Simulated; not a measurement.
## Charge state 0 of V_B in MgB2C2 (Pnnm)

Aim: the structure, spin and electronic states of V_B in MgB2C2 (Pnnm) with charge 0. The model is a cell of 80 host atoms with 1 B taken out.

Method: plane-wave PAW DFT, PBEsol; relaxation and single points of a defect supercell.

**1. Set-up**

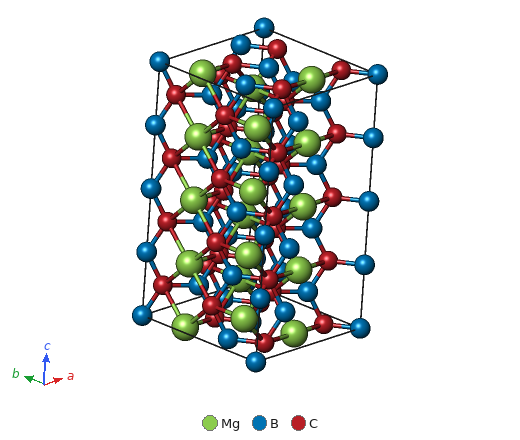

Start, viewed slightly off an axis; magnesium green, boron blue, carbon red. Bonds to atoms that aren't drawn are left out. Some periodic images of atoms are drawn too.

The cell holds 79 atoms: 16 Mg, 31 B and 32 C. Its edges and angles: a = 8.529 Å, b = 8.529 Å, c = 11.064 Å, α = 90.0°, β = 90.0°, γ = 65.6°. It derives from MgB2C2 (space group Pnnm). Nearest the centre at fractional (0.423, 0.807, 0.500): C58 at 1.57 Å, C34 at 1.59 Å, C53 at 1.59 Å, Mg44 at 2.42 Å, Mg22 at 2.44 Å, Mg42 at 2.44 Å, B48 at 2.71 Å, B28 at 2.71 Å.

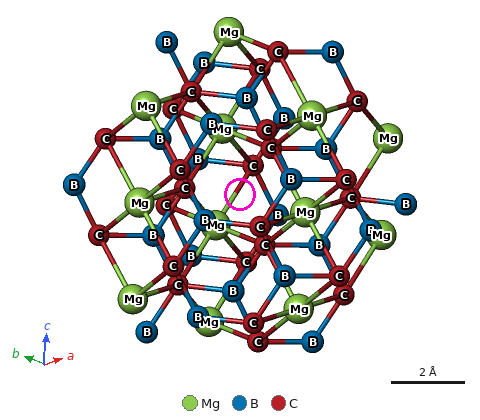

The atoms within 5 Å of the centre. A ring marks the centre wherever it is empty.

Structure file:

```xyz
79
Lattice="4.6170 7.1710 0.0000 -4.6170 7.1710 0.0000 0.0000 0.0000 11.0636" Properties=species:S:1:pos:R:3 pbc="T T T"
Mg   -2.3085    3.5855    1.3829
Mg    2.3085    3.5855    1.3829
Mg    0.0000    0.0000    0.0000
Mg    0.0000    7.1710    0.0000
B    -0.5350    5.2320    1.3829
B    -0.5350   12.4030    1.3829
B     0.5350    1.9390    1.3829
B     0.5350    9.1100    1.3829
B    -1.7735    8.8175    0.0000
B     2.8435    8.8175    0.0000
B    -2.8435    5.5245    0.0000
B     1.7735    5.5245    0.0000
C    -0.9958    1.5835    1.3829
C    -0.9958    8.7545    1.3829
C     0.9958    5.5875    1.3829
C     0.9958   12.7585    1.3829
C    -1.3128    5.1690    0.0000
C     3.3043    5.1690    0.0000
C    -3.3043    9.1730    0.0000
C     1.3128    9.1730    0.0000
Mg   -2.3085    3.5855    4.1488
Mg    2.3085    3.5855    4.1488
Mg    0.0000    0.0000    2.7659
Mg    0.0000    7.1710    2.7659
B    -0.5350    5.2320    4.1488
B    -0.5350   12.4030    4.1488
B     0.5350    1.9390    4.1488
B     0.5350    9.1100    4.1488
B    -1.7735    8.8175    2.7659
B     2.8435    8.8175    2.7659
B    -2.8435    5.5245    2.7659
B     1.7735    5.5245    2.7659
C    -0.9958    1.5835    4.1488
C    -0.9958    8.7545    4.1488
C     0.9958    5.5875    4.1488
C     0.9958   12.7585    4.1488
C    -1.3128    5.1690    2.7659
C     3.3043    5.1690    2.7659
C    -3.3043    9.1730    2.7659
C     1.3128    9.1730    2.7659
Mg   -2.3085    3.5855    6.9147
Mg    2.3085    3.5855    6.9147
Mg    0.0000    0.0000    5.5318
Mg    0.0000    7.1710    5.5318
B    -0.5350    5.2320    6.9147
B    -0.5350   12.4030    6.9147
B     0.5350    1.9390    6.9147
B     0.5350    9.1100    6.9147
B     2.8435    8.8175    5.5318
B    -2.8435    5.5245    5.5318
B     1.7735    5.5245    5.5318
C    -0.9958    1.5835    6.9147
C    -0.9958    8.7545    6.9147
C     0.9958    5.5875    6.9147
C     0.9958   12.7585    6.9147
C    -1.3128    5.1690    5.5318
C     3.3043    5.1690    5.5318
C    -3.3043    9.1730    5.5318
C     1.3128    9.1730    5.5318
Mg   -2.3085    3.5855    9.6806
Mg    2.3085    3.5855    9.6806
Mg    0.0000    0.0000    8.2977
Mg    0.0000    7.1710    8.2977
B    -0.5350    5.2320    9.6806
B    -0.5350   12.4030    9.6806
B     0.5350    1.9390    9.6806
B     0.5350    9.1100    9.6806
B    -1.7735    8.8175    8.2977
B     2.8435    8.8175    8.2977
B    -2.8435    5.5245    8.2977
B     1.7735    5.5245    8.2977
C    -0.9958    1.5835    9.6806
C    -0.9958    8.7545    9.6806
C     0.9958    5.5875    9.6806
C     0.9958   12.7585    9.6806
C    -1.3128    5.1690    8.2977
C     3.3043    5.1690    8.2977
C    -3.3043    9.1730    8.2977
C     1.3128    9.1730    8.2977
```

Screening for the image-charge correction: ε∞ = (10.49, 6.47, 9.37), ε0 = (15.98, 10.31, 13.23), computed on the host (DFPT, PBEsol).

The cell's shortest repeat is 8.5 Å.

Spin is on, and the cell's moment is fixed at 3 μB.

**2. Geometry, PBEsol**

Each atom starts 0.08 Å or so off its site in a random direction: a symmetric start keeps its symmetry, and would miss off-centre moves and Jahn–Teller distortions. Forces are taken at the zone centre alone. The moment is locked at 3 μB to get this spin state; other moments, where tried, are runs of their own.

Input file q0_M3.relax/input.yaml:

```yaml
crystal:
  lattice:
    - [4.61704896, 7.1710112, 0.0]
    - [-4.61704896, 7.1710112, 0.0]
    - [0.0, 0.0, 2.76589616]
  atoms:
    - { symbol: Mg, position: [0.0, 0.5, 0.5] }
    - { symbol: Mg, position: [0.5, 0.0, 0.5] }
    - { symbol: Mg, position: [0.0, 0.0, 0.0] }
    - { symbol: Mg, position: [0.5, 0.5, 0.0] }
    - { symbol: B, position: [0.30686491, 0.42274145, 0.5] }
    - { symbol: B, position: [0.80686491, 0.92274145, 0.5] }
    - { symbol: B, position: [0.19313509, 0.07725855, 0.5] }
    - { symbol: B, position: [0.69313509, 0.57725855, 0.5] }
    - { symbol: B, position: [0.42274145, 0.80686491, 0.0] }
    - { symbol: B, position: [0.92274145, 0.30686491, 0.0] }
    - { symbol: B, position: [0.07725855, 0.69313509, 0.0] }
    - { symbol: B, position: [0.57725855, 0.19313509, 0.0] }
    - { symbol: C, position: [0.00257364, 0.21824658, 0.5] }
    - { symbol: C, position: [0.50257364, 0.71824658, 0.5] }
    - { symbol: C, position: [0.49742636, 0.28175342, 0.5] }
    - { symbol: C, position: [0.99742636, 0.78175342, 0.5] }
    - { symbol: C, position: [0.21824658, 0.50257364, 0.0] }
    - { symbol: C, position: [0.71824658, 0.00257364, 0.0] }
    - { symbol: C, position: [0.28175342, 0.99742636, 0.0] }
    - { symbol: C, position: [0.78175342, 0.49742636, 0.0] }
  supercell: [1, 1, 4]
  defects: [{ vacancy: 48 }]
basis:
  ecutwfc: 420
  xc_grid: 2
hamiltonian:
  xc: pbesol
kpoints:
  mp_grid: { grid: [1, 1, 1] }
magnetization:
  spin_polarized: true
  initial_magnetization: 3
  spin_locking: { lock_magnetization: hard }
scf:
  occupations: { method: fixed }
  max_iter: 60
output:
  forces: true
  charged_corrections:
    epsilon: [10.49, 6.47, 9.37]
    static_epsilon: [15.98, 10.31, 13.23]
relax:
  f_tol: 0.02
  max_steps: 80
  random_displacement: { amplitude: 0.08, seed: 3612 }
checkpoint:
  write: "../q0_M3.relax.run"
  compress: false
  write_wavefunctions: true
  write_every: 100000
```

On the command line:

```console
$ dft run input.yaml --threads 4 --pin off --max-ram 6594MiB --backend cpu --events-out ev --progress --plain --runs-dir out
```

Numbers of over 12 decimals in the logs are rounded to 6 here.

The program printed:

```text
[... repeated set-up lines and file paths are left out, and long positions are rounded to six places ...]
Engine: dft, aarch64-unknown-linux-gnu
Pseudopotentials: kind: paw
Pseudopotential: Mg, paw, valence charge 10, recommended cutoff 420 eV (normal), Mg.paw
Pseudopotential: B, paw, valence charge 3, recommended cutoff 420 eV (normal), B.paw
Pseudopotential: C, paw, valence charge 4, recommended cutoff 420 eV (normal), C.paw
Functional definition: PBEsol
  exchange = pbesol_x
  correlation = pbesol_c
Crystal: 79 atoms, lattice volume = 732.606 Å³
Basis set: ecut = 420 eV, 14317 PW (Γ), exchange–correlation on 120×120×150 points (8 copies of the dense FFT grid, shifted against one another)
Bands: 271, of which v1, the nominal top of the filled ones, is band 191 counted from 1 (190 counted from 0)
Symmetry: 1 space group operations
k-points: 1
Non-local potential: Mg, projectors of the file, l = 0: 3, l = 1: 2, l = 2: 1
Non-local potential: B, projectors of the file, l = 0: 2, l = 1: 2, l = 2: 1
Non-local potential: C, projectors of the file, l = 0: 2, l = 1: 2, l = 2: 1
PAW form: soft (Blöchl's): semilocal exchange-correlation on the pseudo side does not see the compensation charge
PAW frozen core: Mg, regenerated for the run's functional, and the local potential with it (the file was generated under x = pbe(κ = 0.804, μ = 0.219515), c = pbe(β = 0.066725))
PAW frozen core: B, regenerated for the run's functional, and the local potential with it (the file was generated under x = pbe(κ = 0.804, μ = 0.219515), c = pbe(β = 0.066725))
PAW frozen core: C, regenerated for the run's functional, and the local potential with it (the file was generated under x = pbe(κ = 0.804, μ = 0.219515), c = pbe(β = 0.066725))
PAW one-centre angular grid: Mg, 110 points (default); XC on 64 Gauss nodes
PAW one-centre angular grid: B, 110 points (default); XC on 64 Gauss nodes
PAW one-centre angular grid: C, 110 points (default); XC on 64 Gauss nodes
Initial density: superposition of atomic densities (chi_scale 0.1, normalization cell, long waves kept (reshape's long-wave potential 0.03 eV rms))
Starting moments: Σ|m| = 3 μB on 79 of 79 sites
Initial wavefunctions: pseudopotential atomic-orbital guess
Functional: x = pbesol(κ = 0.804, μ = 0.123457), c = pbesol(β = 0.046)
SCF iter   1: F=—  HF=-43254.498313 eV  |F-HF|=—  |Δ(HF+E_count)|=         —  Δρ=5.55e-2 (↑5.40e-2 ↓5.55e-2)  dr2=1.04e2  dr2_m=5.78e-1  M=3.000 μB ∫|m|=3.004 μB  β_m=0.30  ethr=3.10e-3  ⟨swp⟩=5.0  Hψ=1720  notcnv=0  defer=150
preconditioner: auto → Resta (q_TF=auto, 2.447 Å⁻¹)  ε∞=3.8  [insulator: Δε(μ)=0.136 eV  Ē_g=13.070 eV  n_scr=194 (ndim 8)  ℏωp=21.8 eV  f_vac=0.000  ε∞_Penn≈3.8]
spin=Collinear: Resta preconditioning applied to the charge; magnetization (m = ρ↑ − ρ↓) channel mixes plain (no charge-response kernel on spin).
SCF iter   2: F=—  HF=-43234.683295 eV  |F-HF|=—  |Δ(HF+E_count)|=    1.98e1  Δρ=3.58e-2 (↑3.51e-2 ↓3.58e-2)  dr2=4.31e1  dr2_m=2.60e-1  M=3.000 μB ∫|m|=3.007 μB  β_m=0.55  ethr=3.10e-3  ⟨swp⟩=2.0  Hψ=811  notcnv=0  defer=153
SCF iter   3: F=—  HF=-43220.605426 eV  |F-HF|=—  |Δ(HF+E_count)|=    1.41e1  Δρ=9.98e-3 (↑9.22e-3 ↓9.98e-3)  dr2=5.76e0  dr2_m=3.24e-2  M=3.000 μB ∫|m|=3.055 μB  β_m=0.55  ethr=3.10e-3  ⟨swp⟩=3.0  Hψ=952  notcnv=0  defer=156
SCF iter   4: F=—  HF=-43219.979372 eV  |F-HF|=—  |Δ(HF+E_count)|=   6.26e-1  Δρ=4.64e-3 (↑4.64e-3 ↓4.62e-3)  dr2=1.31e0  dr2_m=2.67e-2  M=3.000 μB ∫|m|=3.077 μB  β_m=0.55  ethr=1.51e-3  ⟨swp⟩=2.5  Hψ=654  notcnv=0  defer=156
SCF iter   5: F=—  HF=-43219.841232 eV  |F-HF|=—  |Δ(HF+E_count)|=   1.38e-1  Δρ=2.20e-3 (↑2.17e-3 ↓2.20e-3)  dr2=1.92e-1  dr2_m=6.31e-3  M=3.000 μB ∫|m|=3.089 μB  β_m=0.68  ethr=3.43e-4  ⟨swp⟩=2.0  Hψ=505  notcnv=0  defer=156
SCF iter   6: F=—  HF=-43219.837622 eV  |F-HF|=—  |Δ(HF+E_count)|=   3.61e-3  Δρ=1.01e-3 (↑1.01e-3 ↓1.01e-3)  dr2=6.02e-2  dr2_m=1.17e-3  M=3.000 μB ∫|m|=3.103 μB  β_m=0.66  ethr=5.04e-5  ⟨swp⟩=2.5  Hψ=618  notcnv=0  defer=157
SCF iter   7: F=—  HF=-43219.835824 eV  |F-HF|=—  |Δ(HF+E_count)|=   1.80e-3  Δρ=4.01e-4 (↑4.01e-4 ↓3.21e-4)  dr2=6.44e-3  dr2_m=1.75e-4  M=3.000 μB ∫|m|=3.109 μB  β_m=0.65  ethr=1.58e-5  ⟨swp⟩=2.5  Hψ=684  notcnv=0  defer=157
SCF iter   8: F=—  HF=-43219.836522 eV  |F-HF|=—  |Δ(HF+E_count)|=   6.99e-4  Δρ=1.75e-4 (↑1.32e-4 ↓1.75e-4)  dr2=8.13e-4  dr2_m=3.44e-5  M=3.000 μB ∫|m|=3.110 μB  β_m=0.76  ethr=1.69e-6  ⟨swp⟩=2.0  Hψ=672  notcnv=0  defer=157
SCF iter   9: F=—  HF=-43219.836854 eV  |F-HF|=—  |Δ(HF+E_count)|=   3.32e-4  Δρ=6.77e-5 (↑6.77e-5 ↓4.85e-5)  dr2=1.32e-4  dr2_m=6.93e-6  M=3.000 μB ∫|m|=3.110 μB  β_m=0.74  ethr=2.13e-7  ⟨swp⟩=2.0  Hψ=600  notcnv=0  defer=157
SCF iter  10: F=—  HF=-43219.836873 eV  |F-HF|=—  |Δ(HF+E_count)|=   1.87e-5  Δρ=2.29e-5 (↑2.29e-5 ↓2.14e-5)  dr2=1.49e-5  dr2_m=9.83e-7  M=3.000 μB ∫|m|=3.110 μB  β_m=0.73  ethr=3.47e-8  ⟨swp⟩=2.0  Hψ=611  notcnv=0  defer=157
SCF iter  11: F=—  HF=-43219.836875 eV  |F-HF|=—  |Δ(HF+E_count)|=   2.43e-6  Δρ=1.09e-5 (↑1.09e-5 ↓6.44e-6)  dr2=1.54e-6  dr2_m=2.77e-7  M=3.000 μB ∫|m|=3.109 μB  β_m=0.78  ethr=2.62e-9  ⟨swp⟩=3.5  Hψ=1186  notcnv=0
SCF iter  12: F=-43219.836875 eV  HF=-43219.836876 eV  |F-HF|=4.60e-7  |Δ(HF+E_count)|=   6.69e-7  Δρ=5.22e-6 (↑2.82e-6 ↓5.22e-6)  dr2=6.79e-7  dr2_m=5.95e-8  M=3.000 μB ∫|m|=3.109 μB  ethr=4.05e-10  ⟨swp⟩=3.0  Hψ=1032  notcnv=0
SCF 1 converged in 12 iterations: F = -43219.836875 eV  dr2 = 6.79e-7
  greatest PAW one-centre occupation: 1.000 electrons in one spin orbital (limit 2), on the Mg atom at site 20 (counted from 0), in its partial waves of l = 0
relax step   1: F+E_penalty+E_count = -43219.83687539 eV  Δ(F+E_penalty+E_count) = +0.000e0 eV  max|allowed force component| = 4.388e0 eV/Å  Δτ_max = 0.0000 Å  (12 SCF iters, dr2 threshold 1.00e-5 eV, accepted)
[... the SCF cycles and remarks between the steps are left out from here to the last step ...]
relax step   2: F+E_penalty+E_count = -43224.75031314 eV  Δ(F+E_penalty+E_count) = -4.913e0 eV  max|allowed force component| = 2.361e0 eV/Å  Δτ_max = 0.1963 Å  (7 SCF iters, dr2 threshold 1.00e-4 eV, accepted)
relax step   3: F+E_penalty+E_count = -43226.41412085 eV  Δ(F+E_penalty+E_count) = -1.664e0 eV  max|allowed force component| = 2.451e-1 eV/Å  Δτ_max = 0.1902 Å  (7 SCF iters, dr2 threshold 1.00e-4 eV, accepted)
relax step   4: F+E_penalty+E_count = -43226.47480884 eV  Δ(F+E_penalty+E_count) = -6.069e-2 eV  max|allowed force component| = 1.903e-1 eV/Å  Δτ_max = 0.0708 Å  (7 SCF iters, dr2 threshold 3.76e-6 eV, accepted)
relax step   5: F+E_penalty+E_count = -43226.49077745 eV  Δ(F+E_penalty+E_count) = -1.597e-2 eV  max|allowed force component| = 1.681e-1 eV/Å  Δτ_max = 0.1736 Å  (7 SCF iters, dr2 threshold 2.26e-6 eV, accepted)
relax step   6: F+E_penalty+E_count = -43226.49681746 eV  Δ(F+E_penalty+E_count) = -6.040e-3 eV  max|allowed force component| = 7.756e-2 eV/Å  Δτ_max = 0.0388 Å  (5 SCF iters, dr2 threshold 1.70e-5 eV, accepted)
relax step   7: F+E_penalty+E_count = -43226.49869924 eV  Δ(F+E_penalty+E_count) = -1.882e-3 eV  max|allowed force component| = 4.364e-2 eV/Å  Δτ_max = 0.0501 Å  (6 SCF iters, dr2 threshold 1.28e-6 eV, accepted)
relax step   8: F+E_penalty+E_count = -43226.50100606 eV  Δ(F+E_penalty+E_count) = -2.307e-3 eV  max|allowed force component| = 2.819e-2 eV/Å  Δτ_max = 0.0777 Å  (7 SCF iters, dr2 threshold 4.06e-7 eV, accepted)
relax step   9: F+E_penalty+E_count = -43226.51147803 eV  Δ(F+E_penalty+E_count) = -1.047e-2 eV  max|allowed force component| = 9.412e-2 eV/Å  Δτ_max = 0.1951 Å  (8 SCF iters, accepted)
relax step  10: F+E_penalty+E_count = -43226.54191473 eV  Δ(F+E_penalty+E_count) = -3.044e-2 eV  max|allowed force component| = 1.838e-1 eV/Å  Δτ_max = 0.1972 Å  (6 SCF iters, dr2 threshold 3.70e-6 eV, accepted)
relax step  11: F+E_penalty+E_count = -43226.59428798 eV  Δ(F+E_penalty+E_count) = -5.237e-2 eV  max|allowed force component| = 2.701e-1 eV/Å  Δτ_max = 0.1951 Å  (6 SCF iters, dr2 threshold 3.38e-5 eV, accepted)
relax step  12: F+E_penalty+E_count = -43226.65943051 eV  Δ(F+E_penalty+E_count) = -6.514e-2 eV  max|allowed force component| = 3.888e-1 eV/Å  Δτ_max = 0.2000 Å  (5 SCF iters, dr2 threshold 7.29e-5 eV, accepted)
relax step  13: F+E_penalty+E_count = -43226.72952934 eV  Δ(F+E_penalty+E_count) = -7.010e-2 eV  max|allowed force component| = 1.928e-1 eV/Å  Δτ_max = 0.1952 Å  (6 SCF iters, dr2 threshold 1.00e-4 eV, accepted)
relax step  14: F+E_penalty+E_count = -43226.73933880 eV  Δ(F+E_penalty+E_count) = -9.809e-3 eV  max|allowed force component| = 8.696e-2 eV/Å  Δτ_max = 0.0490 Å  (6 SCF iters, dr2 threshold 9.15e-6 eV, accepted)
relax step  15: F+E_penalty+E_count = -43226.74171577 eV  Δ(F+E_penalty+E_count) = -2.377e-3 eV  max|allowed force component| = 2.869e-2 eV/Å  Δτ_max = 0.0172 Å  (6 SCF iters, dr2 threshold 1.54e-6 eV, accepted)
SCF iter   1: F=—  HF=-43226.742067 eV  |F-HF|=—  |Δ(HF+E_count)|=         —  Δρ=2.44e-4 (↑2.43e-4 ↓2.44e-4)  dr2=1.05e-3  dr2_m=9.36e-6  M=3.000 μB ∫|m|=3.149 μB  β_m=0.30  ethr=4.49e-6  ⟨swp⟩=5.0  Hψ=933  notcnv=0  defer=157
SCF iter   2: F=—  HF=-43226.741917 eV  |F-HF|=—  |Δ(HF+E_count)|=   1.49e-4  Δρ=1.75e-4 (↑1.75e-4 ↓1.75e-4)  dr2=5.07e-4  dr2_m=5.12e-6  M=3.000 μB ∫|m|=3.149 μB  β_m=0.65  ethr=2.75e-7  ⟨swp⟩=1.0  Hψ=558  notcnv=0  defer=152
SCF iter   3: F=—  HF=-43226.741787 eV  |F-HF|=—  |Δ(HF+E_count)|=   1.30e-4  Δρ=1.89e-5 (↑1.80e-5 ↓1.89e-5)  dr2=9.23e-6  dr2_m=7.55e-8  M=3.000 μB ∫|m|=3.149 μB  β_m=0.64  ethr=1.33e-7  ⟨swp⟩=2.0  Hψ=652  notcnv=0  defer=149
SCF iter   4: F=—  HF=-43226.741999 eV  |F-HF|=—  |Δ(HF+E_count)|=   2.12e-4  Δρ=6.61e-6 (↑6.17e-6 ↓6.61e-6)  dr2=8.81e-7  dr2_m=1.19e-8  M=3.000 μB ∫|m|=3.149 μB  β_m=0.76  ethr=2.42e-9  ⟨swp⟩=2.0  Hψ=615  notcnv=0  defer=149
SCF iter   5: F=—  HF=-43226.741999 eV  |F-HF|=—  |Δ(HF+E_count)|=   9.86e-8  Δρ=2.14e-6 (↑1.89e-6 ↓2.14e-6)  dr2=1.93e-7  dr2_m=1.60e-9  M=3.000 μB ∫|m|=3.149 μB  β_m=0.75  ethr=2.62e-11  ⟨swp⟩=4.0  Hψ=1457  notcnv=0
SCF iter   6: F=-43226.741999 eV  HF=-43226.741999 eV  |F-HF|=1.24e-9  |Δ(HF+E_count)|=   2.47e-9  Δρ=5.97e-7 (↑5.62e-7 ↓5.97e-7)  dr2=1.34e-8  dr2_m=1.10e-10  M=3.000 μB ∫|m|=3.149 μB  ethr=2.62e-11  ⟨swp⟩=3.0  Hψ=1190  notcnv=0
SCF 16 converged in 6 iterations: F = -43226.741999 eV  dr2 = 1.34e-8
relax step  16: F+E_penalty+E_count = -43226.74199931 eV  Δ(F+E_penalty+E_count) = -2.835e-4 eV  max|allowed force component| = 1.167e-2 eV/Å  Δτ_max = 0.0065 Å  (6 SCF iters, accepted)
NSCF: frozen V_eff on 1 k-points
the band table was solved once a step of the walk had ended and its energy, with any forces and stress, was formed, with the checks that follow a solve (2523 applications of the Hamiltonian). They found nothing against the state; [...]
SCF converged after 6 iterations
Stability checked in part: among states of this total moment the steps that led to this state did not find it unstable. No probe was made; neither looks for a lower state of another moment (fixed_total_moment; see scf.lower_state_search)
Magnetization: 3.0000 μB (192.0000 up, 189.0000 down)
Absolute magnetization: 3.1532 μB (∫|ρ↑−ρ↓|, with the PAW one-centre terms)
Spin contamination: 0.0081 ħ² per cell (⟨S²⟩ above its minimum at these occupations)
Per-site moments (μB) at R_I (Å): [(0.00206361, 0.938334), (0.00134161, 0.946716), (0.00298989, 0.945250), [... 76 left out ...]
Free energy (F): -43226.741999 eV
Harris-Foulkes:  -43226.741999 eV  (|F-HF|=1.24e-9)
Internal energy: -43226.741999 eV  (E = F + TS)
E sigma→0 (E₀):  -43226.741999 eV
Fermi energy:    8.028871 (↑ 8.304302, ↓ 7.515372) eV
--- Per-component energies (eV) ---
  E_band       = -4912.818334
  E_kinetic    = 5644.298337
  E_local      = -30305.293911  (includes V_loc(G=0)·N_el)
  E_nonlocal   = 2762.894607
  E_hartree    = 10699.034336
  E_xc         = -3002.834130
  E_vxc        = -3709.001860  (∫ρ·V_xc dr)
  E_paw        = -9877.520218  (= ΣΔE_a)
  E_vpaw       = -703.785637  (= ΣTr[D̂ρ^β])
  E_aug_tail   = 0.000145  (compensation charges beyond the density's cutoff)
  E_ewald      = -19149.394217
  E_core_change = 2.073051  (= ΣΔE_core)
  E_smearing   = -0.000000  (= −TS)
  E_closure    = -0.000000  (closes the sum)
  Σ components = -43226.741999   (vs F -43226.741999, Δ=0.00e0)
--- Forces (eV/Å), atoms counted from 1 ---
  atom   1  Mg    -0.00008764     0.00091200     0.00046037
  atom   2  Mg    -0.00208254    -0.00041773     0.00148773
  [... 19 atoms left out ...]
  atom  22  Mg     0.00155040    -0.00240078    -0.00309664
  [... 4 atoms left out ...]
  atom  27  B     -0.00249159     0.00162070     0.00029584
  atom  28  B      0.00658366    -0.00334501     0.00110721
  [... 5 atoms left out ...]
  atom  34  C     -0.00208572    -0.00193046     0.00012291
  [... 7 atoms left out ...]
  atom  42  Mg     0.00202499    -0.00253769     0.00274867
  [... 1 atom left out ...]
  atom  44  Mg     0.00223597     0.00643658    -0.00028202
  [... 2 atoms left out ...]
  atom  47  B     -0.00227356     0.00157729    -0.00047655
  atom  48  B      0.00755400    -0.00346665    -0.00054543
  [... 4 atoms left out ...]
  atom  53  C     -0.00268367    -0.00230939    -0.00091140
  [... 4 atoms left out ...]
  atom  58  C     -0.00000983     0.00238998     0.00002168
  [... 21 atoms left out ...]
  max |Σ_I F_I| component: 2.88e-5 eV/Å
--- Band table (eV) ---
  k-point 0 ↑: bands = ["-66.9406", "-66.9368", "-66.9307", "-66.9262", [... 263 left out ...] "17.1618", "17.2909", "17.3188", "17.4262"]
  k-point 0 ↓: bands = ["-66.9397", "-66.9358", "-66.9309", "-66.9256", [... 263 left out ...] "17.2169", "17.3255", "17.3660", "17.4636"]
--- Relaxed structure (16 steps of the walk, 16 accepted, 0 SCFs on fresh bases) ---
  F+E_penalty+E_count = -43226.74199931 eV   max|allowed force component| = 1.167e-2 eV/Å
  atoms:
    - { symbol: Mg, position: [0.005979, 0.496778, 0.124954] }
    - { symbol: Mg, position: [0.498432, -0.001348, 0.125663] }
    [... 19 atoms left out ...]
    - { symbol: Mg, position: [0.501327, -0.018564, 0.379134] }
    [... 4 atoms left out ...]
    - { symbol: B, position: [0.194805, 0.072499, 0.374491] }
    - { symbol: B, position: [0.704650, 0.577252, 0.376088] }
    [... 5 atoms left out ...]
    - { symbol: C, position: [0.521008, 0.706966, 0.359110] }
    [... 7 atoms left out ...]
    - { symbol: Mg, position: [0.501303, -0.018511, 0.621337] }
    [... 1 atom left out ...]
    - { symbol: Mg, position: [0.351405, 0.709992, 0.500235] }
    [... 2 atoms left out ...]
    - { symbol: B, position: [0.194798, 0.072506, 0.625969] }
    - { symbol: B, position: [0.704648, 0.577269, 0.624360] }
    [... 4 atoms left out ...]
    - { symbol: C, position: [0.521016, 0.706988, 0.641348] }
    [... 4 atoms left out ...]
    - { symbol: C, position: [0.279037, 1.009612, 0.500231] }
    [... 21 atoms left out ...]
```

The job ended after 1.8 min (4 threads of Arm Neoverse V2, shared host; peak memory 1.4 GiB; 6.9 min of CPU time).

(Part 1 of 2 ends here.)

[Logs are printed without paths, hosts, clocks, repeated set-up lines and the standing remarks that a program may print on its own settings, such as how far it seeks lower states.]

[Hosts, paths, dates, database ids (printed as entryN), source tags and the programs' standing remarks are cut or masked in the printed files.]

[A defect's name tells the site on which it was built; relaxed atoms can leave that site.]

[For some hosts the program warned that the k-mesh of the response run may be too coarse for force constants and the static dielectric constant; such warnings are not shown here.]
